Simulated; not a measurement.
Ti: geometry relaxation (part 1 of 2)

Ti (slab, 4 atoms in the cell), computed with DFT PBE, scalar-relativistic, plane waves, PAW, PAW set soft_1, no spin polarisation.

The structure derives from an entry of the Crystallography Open Database. The input holds or restrains some coordinates. Forces given for the steps count only the free coordinates. Figures and captions count atoms from 1; the log counts them from 0 in places.

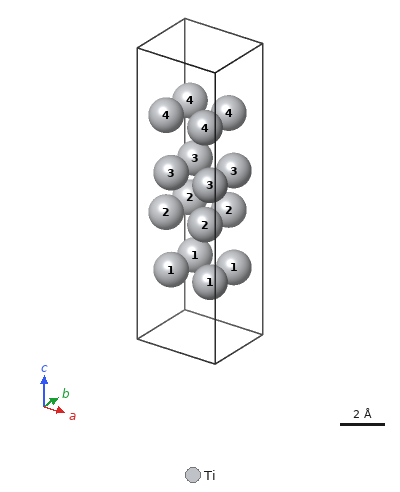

*The input geometry (spheres-only view of the 2 × 2 repeat of the cell, with the vacuum cut short, seen slightly off an axis; atoms are numbered from 1 in the order of the input). An atom can appear more than once, as a periodic image.*

**Input**
```yaml
crystal:
  lattice:
    - [2.9381632085, 0.0, 0.0]
    - [-1.4690816042, 2.544523979, 0.0]
    - [0.0, 0.0, 20.975698127]
  atoms:
    - { symbol: Ti, position: [0.6666666667, 0.3333333333, 0.3337195243] }
    - { symbol: Ti, position: [0.3333333333, 0.6666666667, 0.4445731748] }
    - { symbol: Ti, position: [0.6666666667, 0.3333333333, 0.5554268252] }
    - { symbol: Ti, position: [0.3333333333, 0.6666666667, 0.6662804757] }
basis:
  ecutwfc: 420
kpoints:
  mp_grid: { grid: [12, 12, 1] }
hamiltonian:
  xc: pbe
  pseudopotentials: { kind: paw, paw: { folder: soft_1 } }
scf:
  occupations: { method: gaussian, width: 0.1 }
output:
  forces: true
  eigenvalues: true
relax:
  adjacent_minimum: "off"
  f_tol: 0.03
  max_steps: 50
  constraints: [{ sites: [0, 1] }]
efield:
  axis: 3
  dipole_correction: true
  ramp_width: 0.04
```

Run on 4 threads of Arm Neoverse N1, 98 GiB of memory available, shared host.

Launched with:
```bash
dft run input.yaml --threads 4 --pin off --max-ram 12288MiB --backend cpu --events-out ev --progress --plain --runs-dir out
```

**The program's output**
```
Engine: dft, aarch64-unknown-linux-gnu
Pseudopotentials: kind: paw
Pseudopotential: Ti, paw, valence charge 12, recommended cutoff 420 eV (normal), [file]
Functional definition: PBE
  parameter kappa = 0.804
  parameter beta = 0.06672455060314922
  exchange = pbe_x(kappa = kappa, mu = beta*pi^2/3)
  correlation = pbe_c(beta = beta)
Crystal: 4 atoms, lattice volume = 156.819 Å³
Basis set: ecut = 420 eV, 3023 PW (Γ), exchange–correlation on 40×40×288 points (8 copies of the dense FFT grid, shifted against one another)
Bands: 29, of which v1, the nominal top of the filled ones, is band 24 counted from 1 (23 counted from 0)
Symmetry: 6 space group operations
k-points: 19 of 144 (time reversal used)
Non-local potential: Ti, projectors of the file, l = 0: 3, l = 1: 2, l = 2: 3, l = 3: 1
PAW form: soft (Blöchl's): semilocal exchange-correlation on the pseudo side does not see the compensation charge
PAW one-centre angular grid: Ti, 590 points (default); XC on 64 Gauss nodes
Initial density: superposition of atomic densities (neutral atoms: chi_scale 0, normalization atom)
Initial wavefunctions: pseudopotential atomic-orbital guess
Functional: x = pbe(κ = 0.804, μ = 0.2195149727645171), c = pbe(β = 0.06672455060314922)
SCF iter   1: F=—  HF=-10000.263117 eV  |F-HF|=—  |Δ(HF+E_count)|=         —  Δρ=6.51e-2  dr2=8.01e1  ethr=3.10e-3  p=0.000 e·Å  D=1.08e-13 V/Å  ΔV_dip=-0.00 eV  dr2_dipole=2.45e-9  V_vac-E_F(+/−)=7.87/7.87 eV  ⟨swp⟩=9.3  Hψ=2668  notcnv=0
efield: sawtooth ramp at fractional position 0.9800 (placed from the atoms, in the widest stretch of the axis that holds none; the zero of the levels goes with the place), width 0.0400; the density the first Hamiltonian is built on has a dipole p = 0.000 e·Å; the dipole correction subtracts the counter field D = 1.08e-13 V/Å, which shifts the + side's vacuum level by -0.00 eV against the − side's; the planar-averaged density in the ramp window peaks in size at 1.7e-6 e/Å³
preconditioner: auto → LDOS  [metal: Δε(μ)=0.016 eV  Ē_g=2.638 eV  σ=0.100 eV  W_gap=0.09  n_scr=14 (ndim 8)  ℏωp=11.9 eV  f_vac=0.461  D(μ)=8.73/eV (n_scr^D=98)  β→1.0]
SCF iter   2: F=—  HF=-9997.687836 eV  |F-HF|=—  |Δ(HF+E_count)|=    2.58e0  Δρ=3.70e-2  dr2=2.03e1  ethr=3.10e-3  p=0.000 e·Å  D=9.01e-5 V/Å  ΔV_dip=-0.00 eV  dr2_dipole=4.41e-11  V_vac-E_F(+/−)=3.25/3.25 eV  ⟨swp⟩=4.4  Hψ=1671  notcnv=1
SCF iter   3: F=—  HF=-9996.806603 eV  |F-HF|=—  |Δ(HF+E_count)|=   8.81e-1  Δρ=8.69e-3  dr2=9.96e-1  ethr=3.10e-3  p=-0.000 e·Å  D=-1.32e-5 V/Å  ΔV_dip=0.00 eV  dr2_dipole=5.44e-8  V_vac-E_F(+/−)=5.12/5.12 eV  ⟨swp⟩=4.0  Hψ=1411  notcnv=0  defer=5
SCF iter   4: F=—  HF=-9996.732723 eV  |F-HF|=—  |Δ(HF+E_count)|=   7.39e-2  Δρ=3.58e-3  dr2=2.21e-2  ethr=2.08e-3  p=-0.000 e·Å  D=-4.48e-6 V/Å  ΔV_dip=0.00 eV  dr2_dipole=7.45e-9  V_vac-E_F(+/−)=4.69/4.69 eV  ⟨swp⟩=2.1  Hψ=725  notcnv=0  defer=1
SCF iter   5: F=—  HF=-9996.736396 eV  |F-HF|=—  |Δ(HF+E_count)|=   3.67e-3  Δρ=1.70e-3  dr2=7.44e-3  ethr=4.60e-5  p=0.000 e·Å  D=5.36e-6 V/Å  ΔV_dip=-0.00 eV  dr2_dipole=5.91e-9  V_vac-E_F(+/−)=4.59/4.59 eV  ⟨swp⟩=3.3  Hψ=1133  notcnv=0  defer=1
SCF iter   6: F=—  HF=-9996.736396 eV  |F-HF|=—  |Δ(HF+E_count)|=   4.39e-7  Δρ=4.58e-4  dr2=5.63e-4  ethr=1.55e-5  p=0.000 e·Å  D=5.69e-6 V/Å  ΔV_dip=-0.00 eV  dr2_dipole=2.18e-10  V_vac-E_F(+/−)=4.54/4.54 eV  ⟨swp⟩=2.2  Hψ=767  notcnv=0  defer=1
SCF iter   7: F=—  HF=-9996.736629 eV  |F-HF|=—  |Δ(HF+E_count)|=   2.33e-4  Δρ=3.33e-4  dr2=3.14e-4  ethr=1.17e-6  p=0.000 e·Å  D=2.17e-6 V/Å  ΔV_dip=-0.00 eV  dr2_dipole=3.85e-11  V_vac-E_F(+/−)=4.50/4.50 eV  ⟨swp⟩=2.6  Hψ=738  notcnv=0  defer=1
SCF iter   8: F=—  HF=-9996.736625 eV  |F-HF|=—  |Δ(HF+E_count)|=   3.93e-6  Δρ=1.12e-4  dr2=5.85e-5  ethr=6.55e-7  p=0.000 e·Å  D=1.39e-6 V/Å  ΔV_dip=-0.00 eV  dr2_dipole=4.72e-11  V_vac-E_F(+/−)=4.49/4.49 eV  ⟨swp⟩=2.1  Hψ=713  notcnv=0  defer=1
SCF iter   9: F=-9996.736626 eV  HF=-9996.736636 eV  |F-HF|=1.04e-5  |Δ(HF+E_count)|=   1.14e-5  Δρ=4.45e-5  dr2=1.41e-5  ethr=4.69e-8  p=0.000 e·Å  D=7.15e-7 V/Å  ΔV_dip=-0.00 eV  dr2_dipole=3.96e-15  V_vac-E_F(+/−)=4.48/4.48 eV  ⟨swp⟩=10.1  Hψ=2620  notcnv=0
SCF 1 converged in 9 iterations: F = -9996.736626 eV  dr2 = 1.41e-5
  greatest PAW one-centre occupation: 0.999 electrons in one spin orbital (limit 2), on the Ti atom at site 2 (counted from 0), in its partial waves of l = 0
relax step   1: F+E_penalty+E_count = -9996.73662586 eV  Δ(F+E_penalty+E_count) = +0.000e0 eV  max|allowed force component| = 7.012e-1 eV/Å  Δτ_max = 0.0000 Å  (9 SCF iters, dr2 threshold 2.25e-5 eV, accepted)
Initial density: handed on by an earlier stage of this run
Initial wavefunctions: those handed on with the density
SCF iter   1: F=—  HF=-9996.937685 eV  |F-HF|=—  |Δ(HF+E_count)|=         —  Δρ=1.69e-2  dr2=4.76e0  ethr=3.10e-3  p=0.000 e·Å  D=2.34e-6 V/Å  ΔV_dip=-0.00 eV  dr2_dipole=1.29e0  V_vac-E_F(+/−)=4.51/4.51 eV  ⟨swp⟩=5.2  Hψ=1602  notcnv=0  defer=1
efield: sawtooth ramp at fractional position 0.9800 (handed on by an earlier solve), width 0.0400; the density the first Hamiltonian is built on has a dipole p = 0.000 e·Å; the dipole correction subtracts the counter field D = 2.34e-6 V/Å, which shifts the + side's vacuum level by -0.00 eV against the − side's; the planar-averaged density in the ramp window peaks in size at 6.6e-6 e/Å³
preconditioner: auto → LDOS  [metal: Δε(μ)=0.038 eV  Ē_g=2.160 eV  σ=0.100 eV  W_gap=0.21  n_scr=14 (ndim 8)  ℏωp=11.9 eV  f_vac=0.479  D(μ)=7.34/eV (n_scr^D=84)  β→1.0]
SCF iter   2: F=—  HF=-9996.819001 eV  |F-HF|=—  |Δ(HF+E_count)|=   1.19e-1  Δρ=8.93e-3  dr2=7.69e-1  ethr=3.10e-3  p=0.011 e·Å  D=1.29e-2 V/Å  ΔV_dip=-0.27 eV  dr2_dipole=7.59e-2  V_vac-E_F(+/−)=4.21/4.48 eV  ⟨swp⟩=2.2  Hψ=950  notcnv=0
SCF iter   3: F=—  HF=-9996.779171 eV  |F-HF|=—  |Δ(HF+E_count)|=   3.98e-2  Δρ=2.60e-3  dr2=7.21e-2  ethr=1.60e-3  p=0.006 e·Å  D=7.31e-3 V/Å  ΔV_dip=-0.15 eV  dr2_dipole=1.55e-2  V_vac-E_F(+/−)=4.36/4.51 eV  ⟨swp⟩=2.6  Hψ=814  notcnv=0
SCF iter   4: F=—  HF=-9996.774230 eV  |F-HF|=—  |Δ(HF+E_count)|=   4.94e-3  Δρ=8.97e-4  dr2=1.03e-2  ethr=1.50e-4  p=0.007 e·Å  D=7.81e-3 V/Å  ΔV_dip=-0.16 eV  dr2_dipole=4.70e-3  V_vac-E_F(+/−)=4.35/4.51 eV  ⟨swp⟩=2.0  Hψ=766  notcnv=0
SCF iter   5: F=—  HF=-9996.774447 eV  |F-HF|=—  |Δ(HF+E_count)|=   2.16e-4  Δρ=2.18e-4  dr2=1.96e-4  ethr=2.14e-5  p=0.007 e·Å  D=7.84e-3 V/Å  ΔV_dip=-0.16 eV  dr2_dipole=3.14e-5  V_vac-E_F(+/−)=4.35/4.51 eV  ⟨swp⟩=1.3  Hψ=562  notcnv=0
SCF iter   6: F=-9996.774475 eV  HF=-9996.774468 eV  |F-HF|=7.04e-6  |Δ(HF+E_count)|=   2.10e-5  Δρ=9.08e-5  dr2=1.58e-5  ethr=6.40e-8  p=0.007 e·Å  D=7.78e-3 V/Å  ΔV_dip=-0.16 eV  dr2_dipole=1.35e-6  V_vac-E_F(+/−)=4.35/4.51 eV  ⟨swp⟩=7.3  Hψ=2682  notcnv=0
SCF 2 converged in 6 iterations: F = -9996.774475 eV  dr2 = 1.58e-5
  greatest PAW one-centre occupation: 0.999 electrons in one spin orbital (limit 2), on the Ti atom at site 1 (counted from 0), in its partial waves of l = 0
relax step   2: F+E_penalty+E_count = -9996.77447464 eV  Δ(F+E_penalty+E_count) = -3.785e-2 eV  max|allowed force component| = 4.807e-1 eV/Å  Δτ_max = 0.1319 Å  (6 SCF iters, dr2 threshold 3.07e-5 eV, accepted)
iter 1 solved again at ethr=1.09e-3 eV; its pass at ethr=3.10e-3 eV (dr2=5.22e-1 eV) is discarded
SCF iter   1: F=—  HF=-9996.811392 eV  |F-HF|=—  |Δ(HF+E_count)|=         —  Δρ=5.88e-3  dr2=4.05e-1  ethr=1.09e-3  p=0.007 e·Å  D=7.78e-3 V/Å  ΔV_dip=-0.16 eV  dr2_dipole=3.78e-2  V_vac-E_F(+/−)=4.34/4.50 eV  ⟨swp⟩=1.1  Hψ=1862  notcnv=0  defer=1
efield: sawtooth ramp at fractional position 0.9800 (handed on by an earlier solve), width 0.0400; the density the first Hamiltonian is built on has a dipole p = 0.007 e·Å; the dipole correction subtracts the counter field D = 7.78e-3 V/Å, which shifts the + side's vacuum level by -0.16 eV against the − side's; the planar-averaged density in the ramp window peaks in size at 6.3e-6 e/Å³
preconditioner: auto → LDOS  [metal: Δε(μ)=0.009 eV  Ē_g=2.121 eV  σ=0.100 eV  W_gap=0.05  n_scr=14 (ndim 8)  ℏωp=11.9 eV  f_vac=0.475  D(μ)=9.20/eV (n_scr^D=110)  β→1.0]
SCF iter   2: F=—  HF=-9996.793049 eV  |F-HF|=—  |Δ(HF+E_count)|=   1.83e-2  Δρ=2.75e-3  dr2=3.54e-2  ethr=8.44e-4  p=0.003 e·Å  D=3.33e-3 V/Å  ΔV_dip=-0.07 eV  dr2_dipole=6.19e-4  V_vac-E_F(+/−)=4.45/4.52 eV  ⟨swp⟩=2.7  Hψ=755  notcnv=0  defer=1
SCF iter   3: F=—  HF=-9996.792809 eV  |F-HF|=—  |Δ(HF+E_count)|=   2.39e-4  Δρ=1.02e-3  dr2=7.97e-3  ethr=7.37e-5  p=0.004 e·Å  D=4.71e-3 V/Å  ΔV_dip=-0.10 eV  dr2_dipole=2.66e-4  V_vac-E_F(+/−)=4.41/4.51 eV  ⟨swp⟩=2.5  Hψ=844  notcnv=0
SCF iter   4: F=—  HF=-9996.792302 eV  |F-HF|=—  |Δ(HF+E_count)|=   5.07e-4  Δρ=3.04e-4  dr2=4.09e-4  ethr=1.66e-5  p=0.004 e·Å  D=4.17e-3 V/Å  ΔV_dip=-0.09 eV  dr2_dipole=3.12e-9  V_vac-E_F(+/−)=4.42/4.51 eV  ⟨swp⟩=2.0  Hψ=687  notcnv=0
SCF iter   5: F=—  HF=-9996.792304 eV  |F-HF|=—  |Δ(HF+E_count)|=   1.48e-6  Δρ=1.07e-4  dr2=2.46e-5  ethr=8.53e-7  p=0.003 e·Å  D=3.87e-3 V/Å  ΔV_dip=-0.08 eV  dr2_dipole=4.67e-6  V_vac-E_F(+/−)=4.43/4.51 eV  ⟨swp⟩=1.9  Hψ=698  notcnv=0
SCF iter   6: F=-9996.792317 eV  HF=-9996.792319 eV  |F-HF|=1.59e-6  |Δ(HF+E_count)|=   1.52e-5  Δρ=4.71e-5  dr2=5.04e-6  ethr=3.01e-8  p=0.003 e·Å  D=3.77e-3 V/Å  ΔV_dip=-0.08 eV  dr2_dipole=6.27e-10  V_vac-E_F(+/−)=4.43/4.51 eV  ⟨swp⟩=9.2  Hψ=2403  notcnv=0
SCF 3 converged in 6 iterations: F = -9996.792317 eV  dr2 = 5.04e-6
relax step   3: F+E_penalty+E_count = -9996.79231750 eV  Δ(F+E_penalty+E_count) = -1.784e-2 eV  max|allowed force component| = 5.353e-3 eV/Å  Δτ_max = 0.0604 Å  (6 SCF iters, dr2 threshold 1.44e-5 eV, accepted)
iter 1 solved again at ethr=1.06e-8 eV; its pass at ethr=3.10e-3 eV (dr2=5.09e-6 eV) is discarded
```
